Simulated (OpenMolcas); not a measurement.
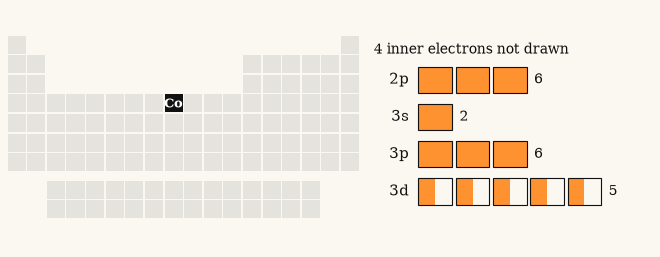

Left, the place of cobalt in the periodic table; right, the outer shells of the leading configuration of the lowest level: a box for each of the 2l + 1 orbitals, shaded by the share of the shell that is filled, with the electron count at the right.

## Multiconfigurational calculation for Co⁴⁺ (part 1 of 2)

Co⁴⁺, among 5 point charges of −2.5 e at 2.32 Å, square pyramid (C4v), axial distortion 0.86, whose field is part of the energies. Computed at this level: state-averaged CASSCF, active space 5 electrons in the shell 3d, basis ANO-RCC-VDZP, DKH2 scalar Hamiltonian, spin-orbit coupling by RASSI with atomic mean-field integrals (OpenMolcas).

**Results in brief**

| quantity | value |
| --- | --- |
| outcome | converged |
| energy of the lowest spin-free term | −1399.82502 hartree |
| energy of the lowest spin-orbit level | −1399.82525 hartree |
| largest spread among components of a term | 0.2 cm⁻¹ |
| hardware | 1 thread of Arm Neoverse V1, 24 GiB of memory available, shared host |
| wall time | 30 s |

**Remarks**

Without dynamic correlation the splittings between terms come out too large, often by 20 to 50 %. To bear in mind: point charges lack covalency, field too small at true ligand charges; small active space favours high spin, ground spin may be wrong.

**The input**
```
&GATEWAY
Coord
1

Co 0.0 0.0 0.0
Basis=ANO-RCC-VDZP
Group=NoSym
NoMove
AngMom=0.0 0.0 0.0
AMFI
XField
5 Angstrom 0
2.320000 0.000000 0.000000 -2.500000
0.000000 2.320000 0.000000 -2.500000
-2.320000 0.000000 0.000000 -2.500000
0.000000 -2.320000 0.000000 -2.500000
0.000000 0.000000 1.995200 -2.500000
&SEWARD
&RASSCF
FileOrb=start.orb
Symmetry=1
Spin=6
nActEl=5 0 0
Inactive=9
Ras2=5
CIRoot=1 1 1
SDav=1
CIMx=300
Iter=120 100
PrWF=0.3
OrbListing=Nothing
MaxOrb=0
>>> COPY $Project.JobIph JOB001
&RASSCF
FileOrb=start.orb
Symmetry=1
Spin=4
nActEl=5 0 0
Inactive=9
Ras2=5
CIRoot=24 24 1
SDav=24
CIMx=300
Iter=120 100
PrWF=0.3
OrbListing=Nothing
MaxOrb=0
>>> COPY $Project.JobIph JOB002
&RASSCF
FileOrb=start.orb
Symmetry=1
Spin=2
nActEl=5 0 0
Inactive=9
Ras2=5
CIRoot=75 75 1
SDav=75
CIMx=300
Iter=120 100
PrWF=0.3
OrbListing=Nothing
MaxOrb=0
>>> COPY $Project.JobIph JOB003
&RASSI
NrOfJobIphs=3 1 24 75
1
1 2 3 4 5 6 7 8 9 10 11 12 13 14 15 16 17 18 19 20 21 22 23 24
1 2 3 4 5 6 7 8 9 10 11 12 13 14 15 16 17 18 19 20 21 22 23 24 25 26 27
28 29 30 31 32 33 34 35 36 37 38 39 40 41 42 43 44 45 46 47 48 49 50 51
52 53 54 55 56 57 58 59 60 61 62 63 64 65 66 67 68 69 70 71 72 73 74 75
IphNames
JOB001
JOB002
JOB003
EJob
SpinOrbit
DIPRint=1.0
SOCoupling=1000.0
Subsets=2
Property=9
'ANGMOM' 1 'ANGMOM' 2 'ANGMOM' 3 'MLTPL  1' 1 'MLTPL  1' 2 'MLTPL  1' 3
'AMFI' 1 'AMFI' 2 'AMFI' 3
SOProperty=3
'ANGMOM' 1 'ANGMOM' 2 'ANGMOM' 3
```

The file start.orb holds starting orbitals from an earlier step. A driver script formed the levels outside the program, from RASSI's spin-orbit matrix and the active-space energies, averaged over the components of each term or state.

Command:
```bash
OMP_NUM_THREADS=1 MOLCAS_MEM=1689 MOLCAS_PROJECT=a pymolcas a.inp > a.log  # once for each step of the input, in one work folder
```

**Log (extracts)**
```
--- SEWARD ---
Basis set label: CO.ANO-RCC...5S4P2D1F.

      Electronic valence basis set:
      ------------------
      Associated Effective Charge  27.000000 au
      Associated Actual Charge     27.000000 au
      Nuclear Model: Point charge

      Shell  nPrim  nBasis  Cartesian Spherical Contaminant
         s      21       5        X
         p      15       4        X
         d      10       2                 X
         f       6       1                 X
                  Relativistic Douglas-Kroll-Hess integrals:
                    - DKH order of Hamiltonian: 2
                    - DKH order of Properties : 0
                  Atomic mean-field integrals
--- RASSCF ---
Wave function specifications:
      -----------------------------

      Number of closed shell electrons          18
      Number of electrons in active shells       5
      Max number of holes in RAS1 space          0
      Max nr of electrons in RAS3 space          0
      Number of inactive orbitals                9
      Number of active orbitals                  5
      Number of secondary orbitals              20
      Spin quantum number                      2.5
      State symmetry                             1
Orbital specifications:
      -----------------------

      Symmetry species                           1
                                                 a
      Frozen orbitals                            0
      Inactive orbitals                          9
      Active orbitals                            5
      RAS1 orbitals                              0
      RAS2 orbitals                              5
      RAS3 orbitals                              0
      Secondary orbitals                        20
      Deleted orbitals                           0
      Number of basis functions                 34
      Number of CSFs                             1
      Number of root(s) required                 1
      Iter CI   SX   CI       RASSCF       Energy    max ROT     max BLB   max BLB  Level Ln srch  Step   QN
          iter iter root      energy       change     param      element    value   shift minimum  type update
 Nr of preliminary CI iterations:   1
      Total energies have been shifted. Add                -1000.00 au
        1   1    8    1  -399.04167885    0.00E+00   2.22E-01*   7  20 1 -7.21E-01*  0.00   0.00    SX    NO
        2   1    8    1  -399.79500158   -7.53E-01*  3.03E-02    9  22 1  3.20E-01*  0.00   0.00    SX    NO
        3   1    7    1  -399.82033998   -2.53E-02*  2.58E-02    7  20 1 -5.60E-02*  0.00   0.00    SX    NO
        4   1    7    1  -399.82376431   -3.42E-03* -1.26E-02    9  22 1  4.16E-02*  0.00   0.00    SX    NO
        5   1    7    1  -399.82463657   -8.72E-04* -4.50E-03    7  20 1 -2.09E-02*  0.00   0.65    QN   YES
        6   1    6    1  -399.82501700   -3.80E-04*  6.34E-04    8  21 1 -4.83E-04*  0.00   1.03    QN   YES
        7   1    5    1  -399.82501746   -4.62E-07*  3.24E-04   12  16 1  3.16E-04*  0.00   0.75    QN   YES
        8   1    5    1  -399.82501756   -1.03E-07*  3.56E-05   12  16 1 -3.95E-05   0.00   0.89    QN   YES
        9   1    4    1  -399.82501756   -3.57E-09   2.51E-06    9  12 1  7.14E-06   0.00   0.94    QN   YES
      Convergence after  9 iterations
       10   1    4    1  -399.82501756   -5.34E-11   2.51E-06   12  31 1 -1.08E-06   0.00   0.94    QN   YES
      Natural orbitals and occupation numbers for root  1
      sym 1:   1.000000   1.000000   1.000000   1.000000   1.000000
::    RASSCF root number  1 Total energy:  -1399.82501756
--- RASSCF ---
Wave function specifications:
      -----------------------------

      Number of closed shell electrons          18
      Number of electrons in active shells       5
      Max number of holes in RAS1 space          0
      Max nr of electrons in RAS3 space          0
      Number of inactive orbitals                9
      Number of active orbitals                  5
      Number of secondary orbitals              20
      Spin quantum number                      1.5
      State symmetry                             1
Orbital specifications:
      -----------------------

      Symmetry species                           1
                                                 a
      Frozen orbitals                            0
      Inactive orbitals                          9
      Active orbitals                            5
      RAS1 orbitals                              0
      RAS2 orbitals                              5
      RAS3 orbitals                              0
      Secondary orbitals                        20
      Deleted orbitals                           0
      Number of basis functions                 34
      Number of CSFs                            24
      Number of root(s) required                24
      Iter CI   SX   CI       RASSCF       Energy    max ROT     max BLB   max BLB  Level Ln srch  Step   QN
          iter iter root      energy       change     param      element    value   shift minimum  type update
 Nr of preliminary CI iterations:   1
      Total energies have been shifted. Add                -1000.00 au
        1   1    7    0  -399.58005120    0.00E+00  -1.41E-02   10  23 1 -2.54E-02*  0.00   0.00    SX    NO
        2   1    7    0  -399.58119203   -1.14E-03* -5.15E-03    8  20 1 -2.09E-02*  0.00   0.00    SX    NO
        3   1    7    0  -399.58137134   -1.79E-04* -3.02E-03    8  20 1  9.00E-03*  0.00   0.00    SX    NO
        4   1    6    0  -399.58142031   -4.90E-05* -1.60E-03    8  20 1 -5.05E-03*  0.00   0.00    SX    NO
        5   1    6    0  -399.58143453   -1.42E-05* -5.61E-04    9  21 1  2.69E-03*  0.00   0.65    QN   YES
        6   1    4    0  -399.58144033   -5.80E-06*  4.07E-05   12  16 1  2.62E-05   0.00   1.00    QN   YES
        7   1    4    0  -399.58144033   -5.65E-10  -1.51E-05   12  16 1 -1.53E-05   0.00   0.64    QN   YES
      Convergence after  7 iterations
        8   1    4    0  -399.58144033   -2.64E-10  -1.51E-05   12  31 1  2.37E-07   0.00   0.64    QN   YES
      Natural orbitals and occupation numbers for root  1
      sym 1:   1.018032   1.003766   0.979611   1.258463   0.740129
      Natural orbitals and occupation numbers for root  2
      sym 1:   0.979611   1.258463   1.018032   1.003766   0.740129
      Natural orbitals and occupation numbers for root  3
      sym 1:   0.943315   1.073256   0.926725   1.056598   1.000106
::    RASSCF root number  1 Total energy:  -1399.63372624
::    RASSCF root number  2 Total energy:  -1399.63372624
::    RASSCF root number  3 Total energy:  -1399.63317637
::    RASSCF root number  4 Total energy:  -1399.63317637
::    RASSCF root number  5 Total energy:  -1399.63309692
::    RASSCF root number  6 Total energy:  -1399.63304605
::    RASSCF root number  7 Total energy:  -1399.63296076
::    RASSCF root number  8 Total energy:  -1399.63293403
::    RASSCF root number  9 Total energy:  -1399.63215334
::    RASSCF root number 10 Total energy:  -1399.60358541
::    RASSCF root number 11 Total energy:  -1399.60358541
::    RASSCF root number 12 Total energy:  -1399.60149833
::    RASSCF root number 13 Total energy:  -1399.58697274
::    RASSCF root number 14 Total energy:  -1399.58677028
::    RASSCF root number 15 Total energy:  -1399.58561415
::    RASSCF root number 16 Total energy:  -1399.58547446
::    RASSCF root number 17 Total energy:  -1399.58547446
::    RASSCF root number 18 Total energy:  -1399.50352157
::    RASSCF root number 19 Total energy:  -1399.50318967
::    RASSCF root number 20 Total energy:  -1399.50318967
::    RASSCF root number 21 Total energy:  -1399.50309724
::    RASSCF root number 22 Total energy:  -1399.50160066
::    RASSCF root number 23 Total energy:  -1399.50160066
::    RASSCF root number 24 Total energy:  -1399.50139684
--- RASSCF ---
Wave function specifications:
      -----------------------------

      Number of closed shell electrons          18
      Number of electrons in active shells       5
      Max number of holes in RAS1 space          0
      Max nr of electrons in RAS3 space          0
      Number of inactive orbitals                9
      Number of active orbitals                  5
      Number of secondary orbitals              20
      Spin quantum number                      0.5
      State symmetry                             1
Orbital specifications:
      -----------------------

      Symmetry species                           1
                                                 a
      Frozen orbitals                            0
      Inactive orbitals                          9
      Active orbitals                            5
      RAS1 orbitals                              0
      RAS2 orbitals                              5
      RAS3 orbitals                              0
      Secondary orbitals                        20
      Deleted orbitals                           0
      Number of basis functions                 34
      Number of CSFs                            75
      Number of root(s) required                75
      Iter CI   SX   CI       RASSCF       Energy    max ROT     max BLB   max BLB  Level Ln srch  Step   QN
          iter iter root      energy       change     param      element    value   shift minimum  type update
 Nr of preliminary CI iterations:   1
      Total energies have been shifted. Add                -1000.00 au
        1   1    7    0  -399.43613297    0.00E+00  -8.33E-03   14  27 1 -1.52E-02*  0.00   0.00    SX    NO
        2   1    7    0  -399.43655192   -4.19E-04* -2.97E-03    8  20 1 -1.27E-02*  0.00   0.00    SX    NO
        3   1    6    0  -399.43661675   -6.48E-05* -1.75E-03    8  20 1  5.41E-03*  0.00   0.00    SX    NO
        4   1    6    0  -399.43663439   -1.76E-05* -9.14E-04    8  20 1 -3.04E-03*  0.00   0.00    SX    NO
        5   1    6    0  -399.43663944   -5.05E-06* -3.19E-04    8  20 1  1.61E-03*  0.00   0.65    QN   YES
        6   1    4    0  -399.43664145   -2.02E-06* -6.50E-06   10  16 1  4.24E-06   0.00   1.00    QN   YES
        7   1    3    0  -399.43664145   -4.05E-11  -2.16E-06   10  16 1 -2.08E-06   0.00   0.69    QN   YES
      Convergence after  7 iterations
        8   1    3    0  -399.43664145   -1.32E-11  -2.16E-06   13  32 1  6.04E-08   0.00   0.69    QN   YES
      Natural orbitals and occupation numbers for root  1
      sym 1:   1.039522   1.167320   0.827465   1.167320   0.798373
      Natural orbitals and occupation numbers for root  2
      sym 1:   1.169238   1.104959   0.894107   1.036185   0.795510
      Natural orbitals and occupation numbers for root  3
      sym 1:   0.894107   1.169238   1.104959   1.036185   0.795510
::    RASSCF root number  1 Total energy:  -1399.55227295
::    RASSCF root number  2 Total energy:  -1399.55201841
::    RASSCF root number  3 Total energy:  -1399.55201841
::    RASSCF root number  4 Total energy:  -1399.55176340
::    RASSCF root number  5 Total energy:  -1399.55156030
::    RASSCF root number  6 Total energy:  -1399.55156030
::    RASSCF root number  7 Total energy:  -1399.55155951
::    RASSCF root number  8 Total energy:  -1399.55145526
::    RASSCF root number  9 Total energy:  -1399.55136852
::    RASSCF root number 10 Total energy:  -1399.55131723
::    RASSCF root number 11 Total energy:  -1399.55130478
::    RASSCF root number 12 Total energy:  -1399.55130478
::    RASSCF root number 13 Total energy:  -1399.55105719
::    RASSCF root number 14 Total energy:  -1399.51856597
::    RASSCF root number 15 Total energy:  -1399.51619809
::    RASSCF root number 16 Total energy:  -1399.51619809
::    RASSCF root number 17 Total energy:  -1399.51475216
::    RASSCF root number 18 Total energy:  -1399.51445632
::    RASSCF root number 19 Total energy:  -1399.50857587
::    RASSCF root number 20 Total energy:  -1399.50857587
::    RASSCF root number 21 Total energy:  -1399.50855952
::    RASSCF root number 22 Total energy:  -1399.50752808
::    RASSCF root number 23 Total energy:  -1399.50718710
::    RASSCF root number 24 Total energy:  -1399.50718710
::    RASSCF root number 25 Total energy:  -1399.50400067
::    RASSCF root number 26 Total energy:  -1399.49109694
::    RASSCF root number 27 Total energy:  -1399.49104174
::    RASSCF root number 28 Total energy:  -1399.49104174
::    RASSCF root number 29 Total energy:  -1399.48997629
::    RASSCF root number 30 Total energy:  -1399.48956176
```

(Continued in part 2.)
